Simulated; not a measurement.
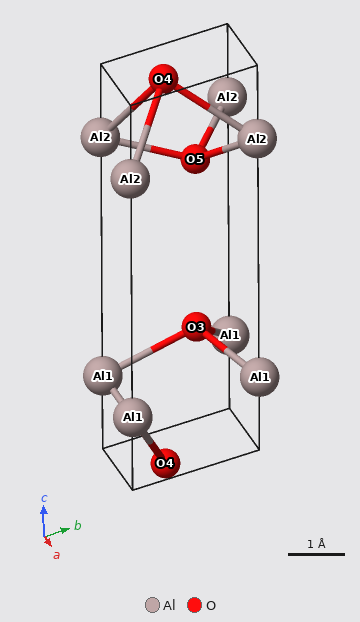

The input geometry of the first run (ball-and-stick view of the cell of the calculation, seen slightly off an axis; atoms are numbered from 1 in the order of the input).

## Two runs on Al₂O₃

System: Al₂O₃ (P1, 5 atoms in the cell).
Method of the first run: DFT PBE+D3(BJ), scalar-relativistic, plane waves, PAW, no spin polarisation.

The structure derives from a Materials Project entry. Text and figures count atoms from 1; the logs count them from 0 in places.

## Input file, the first run
```yaml
crystal:
  lattice:
    - [2.853309692, 0.0503943405, -0.039241266]
    - [-1.3830120669, 2.548680744, 0.1413054746]
    - [-0.0999190009, 0.3577757678, 7.0703000646]
  atoms:
    - { symbol: Al, position: [0.0012240792, 0.0042427248, 0.1892530986] }
    - { symbol: Al, position: [-0.0006391965, -0.004972869, 0.8100364334] }
    - { symbol: O, position: [0.3287102398, 0.6665658308, 0.2824706834] }
    - { symbol: O, position: [0.6717862566, 0.3369170003, -0.0011282759] }
    - { symbol: O, position: [0.3322519542, 0.6639139798, 0.7193680605] }
basis:
  ecutwfc: 420
kpoints:
  mp_grid: { grid: [12, 12, 4] }
hamiltonian:
  xc: pbe
  dispersion: d3bj
scf:
  occupations: { method: gaussian, width: 0.05 }
output:
  forces: true
  stress: true
  eigenvalues: true
```

Command:
```bash
dft run input.yaml --threads 1 --pin off --max-ram 2560MiB --backend cpu --events-out ev --progress --plain --runs-dir out
```

Hardware: 1 thread of Arm Neoverse V1, 24 GiB of memory available, shared host.

## Output, shortened to warnings, some set-up lines, iterations and results (the first run)
```
Basis set: ecut = 420 eV, 997 PW (Γ), exchange–correlation on 40×40×96 points (8 copies of the dense FFT grid, shifted against one another)
Symmetry: 1 space group operations
k-points: 292 of 576 (time reversal used)
Initial density: superposition of atomic densities (neutral atoms: chi_scale 0, normalization atom), corrected by the library's trained network
[...]
SCF iter   1: F=—  HF=-2784.454534 eV  |F-HF|=—  |Δ(HF+E_count)|=         —  Δρ=3.83e-3  dr2=1.19e-2  ethr=1.77e-3  ⟨swp⟩=6.4  Hψ=30517  notcnv=0
SCF iter   2: F=—  HF=-2784.454111 eV  |F-HF|=—  |Δ(HF+E_count)|=   4.23e-4  Δρ=3.82e-3  dr2=6.54e-3  ethr=4.97e-5  ⟨swp⟩=2.4  Hψ=11536  notcnv=0  defer=292
SCF iter   3: F=—  HF=-2784.452673 eV  |F-HF|=—  |Δ(HF+E_count)|=   1.44e-3  Δρ=1.10e-3  dr2=2.55e-4  ethr=2.73e-5  ⟨swp⟩=2.3  Hψ=8142  notcnv=0
SCF iter   4: F=—  HF=-2784.452825 eV  |F-HF|=—  |Δ(HF+E_count)|=   1.52e-4  Δρ=3.96e-4  dr2=3.88e-5  ethr=1.06e-6  ⟨swp⟩=2.0  Hψ=7401  notcnv=0
SCF iter   5: F=—  HF=-2784.452913 eV  |F-HF|=—  |Δ(HF+E_count)|=   8.80e-5  Δρ=8.69e-5  dr2=1.46e-6  ethr=1.62e-7  ⟨swp⟩=2.0  Hψ=7864  notcnv=0
SCF iter   6: F=—  HF=-2784.452915 eV  |F-HF|=—  |Δ(HF+E_count)|=   1.63e-6  Δρ=3.12e-5  dr2=1.95e-7  ethr=6.09e-9  ⟨swp⟩=2.0  Hψ=7339  notcnv=0
SCF iter   7: F=-2784.452915 eV  HF=-2784.452915 eV  |F-HF|=7.17e-9  |Δ(HF+E_count)|=   3.09e-7  Δρ=5.08e-6  dr2=5.87e-9  ethr=4.17e-10  ⟨swp⟩=6.9  Hψ=24212  notcnv=0
SCF 1 converged in 7 iterations: F = -2784.452915 eV  dr2 = 5.87e-9
SCF converged after 7 iterations
Free energy (F): -2784.452915 eV
Harris-Foulkes:  -2784.452915 eV  (|F-HF|=7.17e-9)
Internal energy: -2784.452915 eV  (E = F + TS)
E sigma→0 (E₀):  -2784.452915 eV
Fermi energy:    7.431476 eV
--- Per-component energies (eV) ---
  E_band       = -27.507536
  E_kinetic    = 587.487647
  E_local      = -1345.342120  (includes V_loc(G=0)·N_el)
  E_nonlocal   = 162.636774
  E_hartree    = 515.332907
  E_xc         = -305.563181
  E_vxc        = -346.738753  (∫ρ·V_xc dr)
  E_paw        = -1410.495988  (= ΣΔE_a)
  E_vpaw       = -116.225113  (= ΣTr[D̂ρ^β])
  E_aug_tail   = 0.007509  (compensation charges beyond the density's cutoff)
  E_ewald      = -987.541971
  E_disp       = -0.974491  (pairwise vdW)
  E_smearing   = -0.000000  (= −TS)
  E_closure    = -0.000000  (closes the sum)
  Σ components = -2784.452915   (vs F -2784.452915, Δ=0.00e0)
--- Forces (eV/Å), atoms counted from 1 ---
  atom   1  Al    -1.17811569     1.49454944     0.71527076
  atom   2  Al    -0.18801061    -0.58840609    -0.74795863
  atom   3  O      1.10321819    -1.49422254     0.29538171
  atom   4  O      0.35297565    -0.42395999     0.22030749
  atom   5  O     -0.09006146     1.01203772    -0.48299725
  max |Σ_I F_I| component: 6.08e-6 eV/Å
--- Stress (GPa, compression-positive) ---
        1.735318      -5.698822       2.839834
       -5.698846     -11.097942      -6.654865
        2.839829      -6.654864      11.086365
  P = ⅓ Tr σ = 0.5746 GPa (5.746 kbar)
```

The input of the second run differs as follows (lines with − go, lines with + come):
```diff
+  xc_grid: 1
+  n_extra_bands: 2
+  convergence: { dr2_threshold: 1.0e-09 }
```

Predict how the results change.

The free energy of the second run is 0.01 meV per atom lower, which comes mainly from the change of cutoff or grids; a solver setting shouldn't move a converged energy. The SCF takes 9 iterations against 7.

## Output, shortened to warnings, some set-up lines, iterations and results (the second run)
```
Warning: output.stress: scf.convergence.dr2_threshold = 1e-9 eV is looser than the 5e-10 eV advised for a printed stress (1e-10 eV for each atom of the cell: 5). What an SCF threshold leaves in a stress goes as its square root, and in the free energy as the threshold itself, and one threshold admits the most on a small cell: of the crystals measured, under no hybrid functional and no lock of the …
Basis set: ecut = 420 eV, 997 PW (Γ)
Symmetry: 1 space group operations
k-points: 292 of 576 (time reversal used)
Initial density: superposition of atomic densities (neutral atoms: chi_scale 0, normalization atom), corrected by the library's trained network
[...]
SCF iter   1: F=—  HF=-2784.455048 eV  |F-HF|=—  |Δ(HF+E_count)|=         —  Δρ=3.79e-3  dr2=1.16e-2  ethr=1.77e-3  ⟨swp⟩=6.7  Hψ=27291  notcnv=0
SCF iter   2: F=—  HF=-2784.454116 eV  |F-HF|=—  |Δ(HF+E_count)|=   9.32e-4  Δρ=3.74e-3  dr2=6.18e-3  ethr=4.85e-5  ⟨swp⟩=2.5  Hψ=10008  notcnv=0
SCF iter   3: F=—  HF=-2784.452777 eV  |F-HF|=—  |Δ(HF+E_count)|=   1.34e-3  Δρ=1.09e-3  dr2=2.57e-4  ethr=2.58e-5  ⟨swp⟩=2.3  Hψ=6982  notcnv=0
SCF iter   4: F=—  HF=-2784.452920 eV  |F-HF|=—  |Δ(HF+E_count)|=   1.43e-4  Δρ=3.92e-4  dr2=3.56e-5  ethr=1.07e-6  ⟨swp⟩=2.1  Hψ=7148  notcnv=0
SCF iter   5: F=—  HF=-2784.452940 eV  |F-HF|=—  |Δ(HF+E_count)|=   2.06e-5  Δρ=8.45e-5  dr2=1.49e-6  ethr=1.48e-7  ⟨swp⟩=2.0  Hψ=7255  notcnv=0
SCF iter   6: F=—  HF=-2784.452942 eV  |F-HF|=—  |Δ(HF+E_count)|=   1.14e-6  Δρ=2.98e-5  dr2=1.81e-7  ethr=6.19e-9  ⟨swp⟩=2.5  Hψ=7775  notcnv=0
SCF iter   7: F=—  HF=-2784.452942 eV  |F-HF|=—  |Δ(HF+E_count)|=   2.75e-7  Δρ=5.15e-6  dr2=6.60e-9  ethr=7.54e-10  ⟨swp⟩=2.1  Hψ=7053  notcnv=0
SCF iter   8: F=—  HF=-2784.452942 eV  |F-HF|=—  |Δ(HF+E_count)|=   9.09e-9  Δρ=2.16e-6  dr2=1.82e-9  ethr=4.17e-12  ⟨swp⟩=6.9  Hψ=22858  notcnv=0
SCF iter   9: F=-2784.452942 eV  HF=-2784.452942 eV  |F-HF|=2.46e-11  |Δ(HF+E_count)|=  1.72e-10  Δρ=3.85e-7  dr2=5.44e-11  ethr=4.17e-12  ⟨swp⟩=5.1  Hψ=18067  notcnv=0
SCF 1 converged in 9 iterations: F = -2784.452942 eV  dr2 = 5.44e-11
SCF converged after 9 iterations
Free energy (F): -2784.452942 eV
Harris-Foulkes:  -2784.452942 eV  (|F-HF|=2.46e-11)
Internal energy: -2784.452942 eV  (E = F + TS)
E sigma→0 (E₀):  -2784.452942 eV
Fermi energy:    7.431477 eV
--- Per-component energies (eV) ---
  E_band       = -27.507594
  E_kinetic    = 587.488148
  E_local      = -1345.343278  (includes V_loc(G=0)·N_el)
  E_nonlocal   = 162.636793
  E_hartree    = 515.333721
  E_xc         = -305.563309
  E_vxc        = -346.738903  (∫ρ·V_xc dr)
  E_paw        = -1410.496064  (= ΣΔE_a)
  E_vpaw       = -116.225187  (= ΣTr[D̂ρ^β])
  E_aug_tail   = 0.007509  (compensation charges beyond the density's cutoff)
  E_ewald      = -987.541971
  E_disp       = -0.974491  (pairwise vdW)
  E_smearing   = -0.000000  (= −TS)
  E_closure    = -0.000000  (closes the sum)
  Σ components = -2784.452942   (vs F -2784.452942, Δ=0.00e0)
--- Forces (eV/Å), atoms counted from 1 ---
  atom   1  Al    -1.17865647     1.49419778     0.71555343
  atom   2  Al    -0.18873117    -0.58979591    -0.74849220
  atom   3  O      1.10305131    -1.49415920     0.29549483
  atom   4  O      0.35298688    -0.42390014     0.22019201
  atom   5  O     -0.09016438     1.01127845    -0.48304375
  max |Σ_I F_I| component: 2.38e-3 eV/Å
--- Stress (GPa, compression-positive) ---
        1.734551      -5.699426       2.840483
       -5.699450     -11.096517      -6.655202
        2.840478      -6.655202      11.088315
  P = ⅓ Tr σ = 0.5754 GPa (5.754 kbar)
```

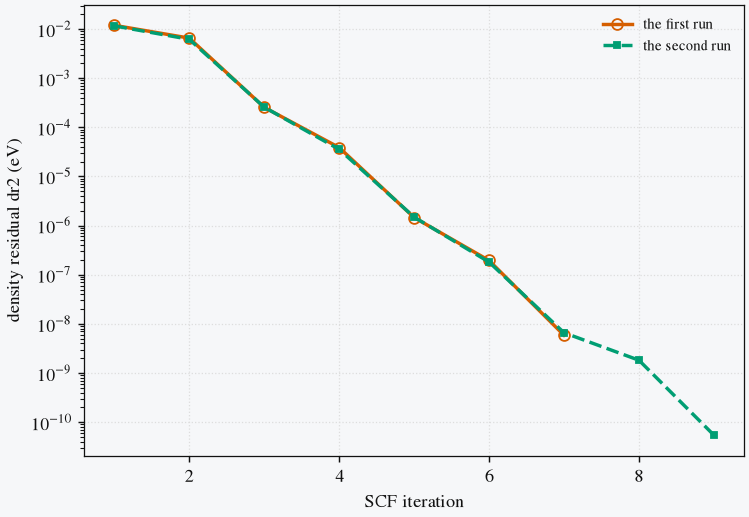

Convergence of the two runs: density residual dr2 against the SCF iteration. The first run takes 7 iterations in all, and the second run takes 9.

## The two runs side by side

| quantity | the first run | the second run |
| --- | --- | --- |
| outcome | converged | converged |
| free energy per atom (eV) | −556.8906 | −556.8906 |
| gap on the mesh (eV) | 3.99 | 3.99 |
| pressure (GPa) | 0.57 | 0.58 |
| largest force (eV/Å) | 2.033 | 2.033 |
| SCF iterations | 7 | 9 |
| irreducible k-points | 292 | 292 |
| plane waves at Γ | 997 | 997 |
| wall time (shared host) | 27 s | 29 s |

For the second run: Warnings: the SCF threshold is looser than advised for the printed stress.
